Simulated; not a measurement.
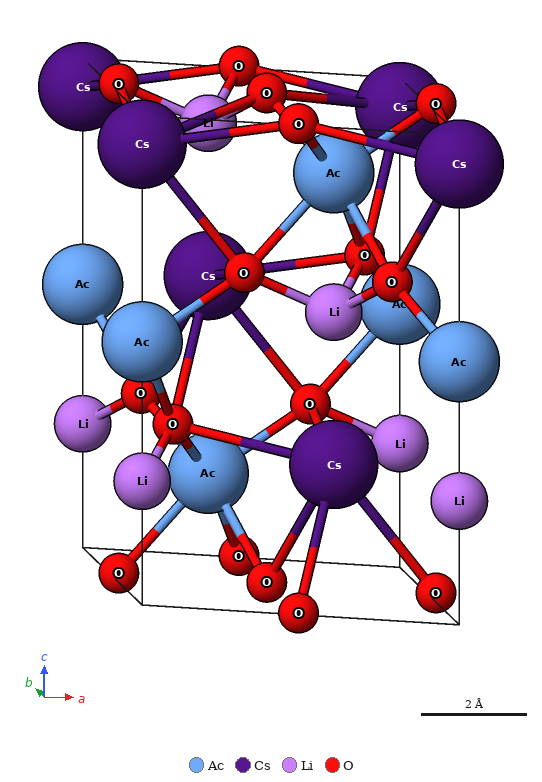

*The input geometry (ball-and-stick view of the cell 3 times as large as that of the calculation, set on its symmetry axes, seen slightly off an axis).*

Geometry relaxation, with input and output: CsLiAcO$_{3}$ (part 1 of 2)

The run: geometry relaxation of CsLiAcO$_{3}$ (R3m, 6 atoms in the cell). Method and program: DFT revPBE + D3(BJ), scalar-relativistic, plane waves, PAW, no spin polarisation.

The structure derives from a Materials Project entry. It belongs to a series of runs on one base structure; here: volume 18.974 Å³/atom.

### Input
```yaml
crystal:
  lattice:
    - [3.2220657584, 1.8602605329, 3.1655517951]
    - [-3.2220657584, 1.8602605329, 3.1655517951]
    - [0.0, -3.7205210659, 3.1655517951]
  atoms:
    - { symbol: Ac, position: [0.537743572, 0.537743572, 0.537743572] }
    - { symbol: Cs, position: [0.9415944933, 0.9415944933, 0.9415944933] }
    - { symbol: Li, position: [0.2529478739, 0.2529478739, 0.2529478739] }
    - { symbol: O, position: [0.4948756324, 0.0284481354, 0.4948756324] }
    - { symbol: O, position: [0.4948756324, 0.4948756324, 0.0284481354] }
    - { symbol: O, position: [0.0284481354, 0.4948756324, 0.4948756324] }
basis:
  ecutwfc: 600
  ecutrho_ratio: 5
kpoints:
  mp_grid: { grid: [6, 6, 6] }
hamiltonian:
  xc: revpbe
  dispersion: d3bj
scf:
  occupations: { method: gaussian, width: 0.05 }
output:
  forces: true
  stress: true
  eigenvalues: true
relax:
  f_tol: 0.01
  max_steps: 40
  cell: { stress_tol: 0.1, fix: [volume] }
```

Launch command:
```bash
dft run input.yaml --threads 8 --pin off --max-ram 12288MiB --backend cpu --events-out ev --progress --plain --runs-dir out
```

### Log
```
Engine: dft, aarch64-unknown-linux-gnu
Pseudopotentials: kind: paw
Pseudopotential: Ac, paw, valence charge 21, recommended cutoff 590 eV (normal), Ac.paw
Pseudopotential: Cs, paw, valence charge 9, recommended cutoff 420 eV (normal), Cs.paw
Pseudopotential: Li, paw, valence charge 3, recommended cutoff 420 eV (normal), Li.paw
Pseudopotential: O, paw, valence charge 6, recommended cutoff 420 eV (normal), O.paw
Functional definition: revPBE
  parameter kappa = 1.245
  parameter beta = 0.06672455060314922
  exchange = pbe_x(kappa = kappa, mu = beta*pi^2/3)
  correlation = pbe_c(beta = beta)
Crystal: 6 atoms, lattice volume = 113.844 Å³
Basis set: ecut = 600 eV, 3775 PW (Γ), exchange–correlation on 90×90×90 points (8 copies of the dense FFT grid, shifted against one another)
Bands: 32, of which v1, the nominal top of the filled ones, is band 26 counted from 1 (25 counted from 0)
Symmetry: 6 space group operations
Space group: R3m (ITA 160), of the structure as read, at distance tolerance 4.8e-5 Å
k-points: 32 of 216 (time reversal used)
Non-local potential: Ac, projectors of the file, l = 0: 3, l = 1: 3, l = 2: 3, l = 3: 3
Non-local potential: Cs, projectors of the file, l = 0: 3, l = 1: 2, l = 2: 2, l = 3: 2
Non-local potential: Li, projectors of the file, l = 0: 3, l = 1: 2, l = 2: 1
Non-local potential: O, projectors of the file, l = 0: 2, l = 1: 2, l = 2: 1
PAW form: soft (Blöchl's): semilocal exchange-correlation on the pseudo side does not see the compensation charge
PAW frozen core: Ac, regenerated for the run's functional, and the local potential with it (the file was generated under x = pbe(κ = 0.804, μ = 0.2195149727645171), c = pbe(β = 0.06672455060314922))
PAW frozen core: Cs, regenerated for the run's functional, and the local potential with it (the file was generated under x = pbe(κ = 0.804, μ = 0.2195149727645171), c = pbe(β = 0.06672455060314922))
PAW frozen core: O, regenerated for the run's functional, and the local potential with it (the file was generated under x = pbe(κ = 0.804, μ = 0.2195149727645171), c = pbe(β = 0.06672455060314922))
PAW one-centre angular grid: Ac, 590 points (default); XC on 64 Gauss nodes
PAW one-centre angular grid: Cs, 194 points (default); XC on 64 Gauss nodes
PAW one-centre angular grid: Li, 110 points (default); XC on 64 Gauss nodes
PAW one-centre angular grid: O, 110 points (default); XC on 64 Gauss nodes
Initial density: superposition of atomic densities (chi_scale 0.1, normalization cell, long waves kept (reshape's long-wave potential 0.00 eV rms))
Initial wavefunctions: pseudopotential atomic-orbital guess
Functional: x = revpbe(κ = 1.245, μ = 0.2195149727645171), c = pbe(β = 0.06672455060314922)
SCF iter   1: F=—  HF=-23646.677830 eV  |F-HF|=—  |Δ(HF+E_count)|=         —  Δρ=8.86e-2  dr2=1.07e1  ethr=3.10e-3  ⟨swp⟩=14.2  Hψ=6927  notcnv=0
preconditioner: auto → Kerker (q_TF=auto, 2.387 Å⁻¹)  [metal: Δε(μ)=0.004 eV  Ē_g=12.171 eV  σ=0.050 eV  W_gap=0.05  n_scr=26 (ndim 8)  ℏωp=21.2 eV  f_vac=0.000  D(μ)=13.11/eV (n_scr^D=196)]
SCF iter   2: F=—  HF=-23644.517913 eV  |F-HF|=—  |Δ(HF+E_count)|=    2.16e0  Δρ=2.70e-2  dr2=1.63e0  ethr=3.10e-3  ⟨swp⟩=4.3  Hψ=2396  notcnv=0  defer=56
SCF iter   3: F=—  HF=-23644.215324 eV  |F-HF|=—  |Δ(HF+E_count)|=   3.03e-1  Δρ=1.55e-2  dr2=5.97e-1  ethr=3.10e-3  ⟨swp⟩=3.3  Hψ=1532  notcnv=0  defer=55
SCF iter   4: F=—  HF=-23644.103498 eV  |F-HF|=—  |Δ(HF+E_count)|=   1.12e-1  Δρ=4.52e-3  dr2=6.73e-2  ethr=1.17e-3  ⟨swp⟩=4.7  Hψ=1989  notcnv=0  defer=55
SCF iter   5: F=—  HF=-23644.112682 eV  |F-HF|=—  |Δ(HF+E_count)|=   9.18e-3  Δρ=1.72e-3  dr2=9.35e-3  ethr=1.32e-4  ⟨swp⟩=4.0  Hψ=1989  notcnv=0  defer=55
SCF iter   6: F=—  HF=-23644.115009 eV  |F-HF|=—  |Δ(HF+E_count)|=   2.33e-3  Δρ=6.93e-4  dr2=1.10e-3  ethr=1.83e-5  ⟨swp⟩=2.7  Hψ=1573  notcnv=0  defer=55
SCF iter   7: F=—  HF=-23644.115641 eV  |F-HF|=—  |Δ(HF+E_count)|=   6.32e-4  Δρ=2.43e-4  dr2=8.06e-5  ethr=2.15e-6  ⟨swp⟩=2.0  Hψ=1685  notcnv=0  defer=55
SCF iter   8: F=—  HF=-23644.115688 eV  |F-HF|=—  |Δ(HF+E_count)|=   4.68e-5  Δρ=7.82e-5  dr2=9.52e-6  ethr=1.58e-7  ⟨swp⟩=2.0  Hψ=1514  notcnv=0  defer=55
SCF iter   9: F=—  HF=-23644.115698 eV  |F-HF|=—  |Δ(HF+E_count)|=   9.57e-6  Δρ=2.07e-5  dr2=7.43e-7  ethr=1.87e-8  ⟨swp⟩=2.0  Hψ=1519  notcnv=0  defer=55
SCF iter  10: F=—  HF=-23644.115698 eV  |F-HF|=—  |Δ(HF+E_count)|=   5.35e-7  Δρ=1.04e-5  dr2=1.55e-7  ethr=1.96e-10  ⟨swp⟩=17.1  Hψ=7291  notcnv=0
SCF iter  11: F=-23644.115698 eV  HF=-23644.115698 eV  |F-HF|=5.51e-9  |Δ(HF+E_count)|=   5.87e-8  Δρ=2.25e-6  dr2=8.57e-9  ethr=1.96e-10  ⟨swp⟩=5.9  Hψ=4171  notcnv=0
SCF 1 converged in 11 iterations: F = -23644.115698 eV  dr2 = 8.57e-9
  greatest PAW one-centre occupation: 1.000 electrons in one spin orbital (limit 2), on the Li atom at site 2 (counted from 0), in its partial waves of l = 0
relax step   1: F+E_penalty+E_count = -23644.11569817 eV  Δ(F+E_penalty+E_count) = +0.000e0 eV  max|allowed force component| = 8.775e-2 eV/Å  Δτ_max = 0.0000 Å  P = -2.003 GPa  Ω = 113.844 Å³  fix = [volume]  reactions: volume -2.003 GPa  (11 SCF iters, dr2 threshold 1.00e-7 eV, accepted)
Initial density: handed on by an earlier stage of this run
Initial wavefunctions: those handed on with the density
iter 1 solved again at ethr=1.93e-6 eV; its pass at ethr=3.10e-3 eV (dr2=9.86e-4 eV) is discarded
SCF iter   1: F=—  HF=-23644.117001 eV  |F-HF|=—  |Δ(HF+E_count)|=         —  Δρ=9.67e-4  dr2=1.16e-3  ethr=1.93e-6  ⟨swp⟩=3.0  Hψ=6522  notcnv=0
preconditioner: auto → Resta (q_TF=auto, 2.387 Å⁻¹)  ε∞=3.6  [insulator: Δε(μ)=0.071 eV  Ē_g=13.021 eV  σ=0.050 eV  W_gap=0.51  n_scr=26 (ndim 8)  ℏωp=21.2 eV  f_vac=0.057  D(μ)=0.52/eV (n_scr^D=0)  ε∞_Penn≈3.6]
SCF iter   2: F=—  HF=-23644.116713 eV  |F-HF|=—  |Δ(HF+E_count)|=   2.88e-4  Δρ=4.23e-4  dr2=1.91e-4  ethr=1.93e-6  ⟨swp⟩=2.0  Hψ=1663  notcnv=0
preconditioner: auto → Kerker (q_TF=auto, 2.387 Å⁻¹)  [metal: Δε(μ)=0.069 eV  Ē_g=13.024 eV  σ=0.050 eV  W_gap=0.50  n_scr=26 (ndim 8)  ℏωp=21.2 eV  f_vac=0.057  D(μ)=0.53/eV (n_scr^D=0)]
SCF iter   3: F=—  HF=-23644.116635 eV  |F-HF|=—  |Δ(HF+E_count)|=   7.84e-5  Δρ=1.05e-4  dr2=1.38e-5  ethr=3.74e-7  ⟨swp⟩=2.1  Hψ=1467  notcnv=0
SCF iter   4: F=—  HF=-23644.116633 eV  |F-HF|=—  |Δ(HF+E_count)|=   1.36e-6  Δρ=4.65e-5  dr2=3.43e-6  ethr=2.70e-8  ⟨swp⟩=2.1  Hψ=1339  notcnv=0
SCF iter   5: F=—  HF=-23644.116633 eV  |F-HF|=—  |Δ(HF+E_count)|=   7.74e-8  Δρ=1.94e-5  dr2=6.64e-7  ethr=6.73e-9  ⟨swp⟩=2.0  Hψ=1453  notcnv=0
SCF iter   6: F=-23644.116634 eV  HF=-23644.116634 eV  |F-HF|=5.68e-8  |Δ(HF+E_count)|=   3.17e-7  Δρ=5.31e-6  dr2=5.24e-8  ethr=9.44e-10  ⟨swp⟩=7.7  Hψ=4784  notcnv=0
SCF 2 converged in 6 iterations: F = -23644.116634 eV  dr2 = 5.24e-8
relax step   2: F+E_penalty+E_count = -23644.11663368 eV  Δ(F+E_penalty+E_count) = -9.355e-4 eV  max|allowed force component| = 3.584e-2 eV/Å  Δτ_max = 0.0107 Å  P = -2.126 GPa  Ω = 113.844 Å³  energy of the carried Pulay correction = -1.865e-18 eV  fix = [volume]  reactions: volume -2.126 GPa  (6 SCF iters, dr2 threshold 4.81e-7 eV, accepted)
iter 1 solved again at ethr=3.13e-7 eV; its pass at ethr=3.10e-3 eV (dr2=1.60e-4 eV) is discarded
SCF iter   1: F=—  HF=-23644.117337 eV  |F-HF|=—  |Δ(HF+E_count)|=         —  Δρ=5.69e-4  dr2=1.70e-4  ethr=3.13e-7  ⟨swp⟩=2.5  Hψ=6248  notcnv=0
preconditioner: auto → Kerker (q_TF=auto, 2.387 Å⁻¹)  [metal: Δε(μ)=0.013 eV  Ē_g=13.022 eV  σ=0.050 eV  W_gap=0.15  n_scr=26 (ndim 8)  ℏωp=21.2 eV  f_vac=0.058  D(μ)=0.40/eV (n_scr^D=0)]
SCF iter   2: F=—  HF=-23644.117317 eV  |F-HF|=—  |Δ(HF+E_count)|=   2.00e-5  Δρ=2.84e-4  dr2=5.45e-5  ethr=3.13e-7  ⟨swp⟩=2.1  Hψ=1584  notcnv=0
SCF iter   3: F=—  HF=-23644.117281 eV  |F-HF|=—  |Δ(HF+E_count)|=   3.68e-5  Δρ=8.84e-5  dr2=1.39e-5  ethr=1.07e-7  ⟨swp⟩=2.9  Hψ=1702  notcnv=0
SCF iter   4: F=—  HF=-23644.117279 eV  |F-HF|=—  |Δ(HF+E_count)|=   1.68e-6  Δρ=3.69e-5  dr2=3.94e-6  ethr=2.73e-8  ⟨swp⟩=2.0  Hψ=1295  notcnv=0
SCF iter   5: F=—  HF=-23644.117278 eV  |F-HF|=—  |Δ(HF+E_count)|=   3.69e-7  Δρ=1.07e-5  dr2=3.02e-7  ethr=7.73e-9  ⟨swp⟩=2.0  Hψ=1391  notcnv=0
SCF iter   6: F=-23644.117279 eV  HF=-23644.117279 eV  |F-HF|=1.46e-8  |Δ(HF+E_count)|=   8.84e-8  Δρ=3.78e-6  dr2=2.39e-8  ethr=1.57e-10  ⟨swp⟩=8.1  Hψ=5028  notcnv=0
SCF 3 converged in 6 iterations: F = -23644.117279 eV  dr2 = 2.39e-8
relax step   3: F+E_penalty+E_count = -23644.11727860 eV  Δ(F+E_penalty+E_count) = -6.449e-4 eV  max|allowed force component| = 1.478e-2 eV/Å  Δτ_max = 0.0059 Å  P = -2.185 GPa  Ω = 113.844 Å³  energy of the carried Pulay correction = +3.730e-17 eV  fix = [volume]  reactions: volume -2.185 GPa  (6 SCF iters, dr2 threshold 8.03e-8 eV, accepted)
iter 1 solved again at ethr=2.98e-7 eV; its pass at ethr=3.10e-3 eV (dr2=1.52e-4 eV) is discarded
SCF iter   1: F=—  HF=-23644.117405 eV  |F-HF|=—  |Δ(HF+E_count)|=         —  Δρ=4.02e-4  dr2=1.71e-4  ethr=2.98e-7  ⟨swp⟩=2.5  Hψ=6153  notcnv=0
preconditioner: auto → Kerker (q_TF=auto, 2.387 Å⁻¹)  [metal: Δε(μ)=0.008 eV  Ē_g=13.021 eV  σ=0.050 eV  W_gap=0.09  n_scr=26 (ndim 8)  ℏωp=21.2 eV  f_vac=0.058  D(μ)=0.41/eV (n_scr^D=0)]
SCF iter   2: F=—  HF=-23644.117385 eV  |F-HF|=—  |Δ(HF+E_count)|=   1.92e-5  Δρ=2.22e-4  dr2=7.09e-5  ethr=2.98e-7  ⟨swp⟩=1.8  Hψ=1657  notcnv=0
SCF iter   3: F=—  HF=-23644.117435 eV  |F-HF|=—  |Δ(HF+E_count)|=   4.94e-5  Δρ=4.41e-5  dr2=7.13e-6  ethr=1.39e-7  ⟨swp⟩=2.4  Hψ=1571  notcnv=0
SCF iter   4: F=—  HF=-23644.117350 eV  |F-HF|=—  |Δ(HF+E_count)|=   8.45e-5  Δρ=3.10e-5  dr2=1.30e-6  ethr=1.40e-8  ⟨swp⟩=2.0  Hψ=1399  notcnv=0
SCF iter   5: F=—  HF=-23644.117351 eV  |F-HF|=—  |Δ(HF+E_count)|=   3.25e-7  Δρ=2.09e-5  dr2=4.68e-7  ethr=2.55e-9  ⟨swp⟩=2.0  Hψ=1583  notcnv=0
SCF iter   6: F=—  HF=-23644.117351 eV  |F-HF|=—  |Δ(HF+E_count)|=   7.12e-8  Δρ=4.84e-6  dr2=3.18e-8  ethr=9.17e-10  ⟨swp⟩=2.0  Hψ=1465  notcnv=0
SCF iter   7: F=-23644.117351 eV  HF=-23644.117351 eV  |F-HF|=2.92e-9  |Δ(HF+E_count)|=   4.84e-8  Δρ=1.13e-6  dr2=2.69e-9  ethr=2.68e-11  ⟨swp⟩=6.3  Hψ=4694  notcnv=0
SCF 4 converged in 7 iterations: F = -23644.117351 eV  dr2 = 2.69e-9
relax step   4: F+E_penalty+E_count = -23644.11735072 eV  Δ(F+E_penalty+E_count) = -7.212e-5 eV  max|allowed force component| = 7.172e-3 eV/Å  Δτ_max = 0.0075 Å  P = -2.205 GPa  Ω = 113.844 Å³  energy of the carried Pulay correction = -1.865e-18 eV  fix = [volume]  reactions: volume -2.205 GPa  (7 SCF iters, dr2 threshold 1.37e-8 eV, accepted)
Initial wavefunctions: pseudopotential atomic-orbital guess (no wavefunctions were taken with the density)
iter 1 solved again at ethr=2.46e-7 eV; its pass at ethr=3.10e-3 eV (dr2=1.26e-4 eV) is discarded
SCF iter   1: F=—  HF=-23644.117371 eV  |F-HF|=—  |Δ(HF+E_count)|=         —  Δρ=1.73e-6  dr2=3.26e-9  ethr=2.46e-7  ⟨swp⟩=4.2  Hψ=9417  notcnv=0
eigensolver tolerance schedule: the retry pair's looser diagonalisation over-reported the residual by 38493.69 of it (diagonalisation noise at an unbounded share of the residual, at the tolerance the schedule requests for it); recorded, not acted on — ethr = c·dr2/N_el stays at c = 1.0e-1
SCF iter   2: F=—  HF=-23644.117351 eV  |F-HF|=—  |Δ(HF+E_count)|=   1.96e-5  Δρ=1.15e-6  dr2=2.16e-9  ethr=6.40e-12  ⟨swp⟩=3.9  Hψ=3134  notcnv=0
SCF iter   3: F=—  HF=-23644.117351 eV  |F-HF|=—  |Δ(HF+E_count)|=  9.79e-10  Δρ=6.87e-7  dr2=1.03e-9  ethr=4.23e-12  ⟨swp⟩=2.0  Hψ=1242  notcnv=0
SCF iter   4: F=—  HF=-23644.117351 eV  |F-HF|=—  |Δ(HF+E_count)|=  9.75e-10  Δρ=5.63e-7  dr2=3.92e-10  ethr=2.02e-12  ⟨swp⟩=2.0  Hψ=1392  notcnv=0
SCF iter   5: F=-23644.117351 eV  HF=-23644.117351 eV  |F-HF|=2.91e-11  |Δ(HF+E_count)|=  1.78e-10  Δρ=3.83e-7  dr2=7.59e-11  ethr=1.00e-12  ⟨swp⟩=7.2  Hψ=4522  notcnv=0
SCF 5 converged in 5 iterations: F = -23644.117351 eV  dr2 = 7.59e-11
relax step   5: F+E_penalty+E_count = -23644.11735093 eV  Δ(F+E_penalty+E_count) = -2.080e-7 eV  max|allowed force component| = 7.169e-3 eV/Å  Δτ_max = 0.0000 Å  P = -2.205 GPa  Ω = 113.844 Å³  fix = [volume]  reactions: volume -2.205 GPa  stress off target by 1.52e-3 GPa on what of the cell is left free  SCF on the basis re-selected at this cell (its energy is not comparable with the rows above)  (5 SCF iters)
```

Timing: the run behind this (6 atoms in its input) took 13 s of wall time on 8 threads of Arm Neoverse V2, with a peak memory of 0.91 GiB. The host was shared with other jobs. The program was a development build.
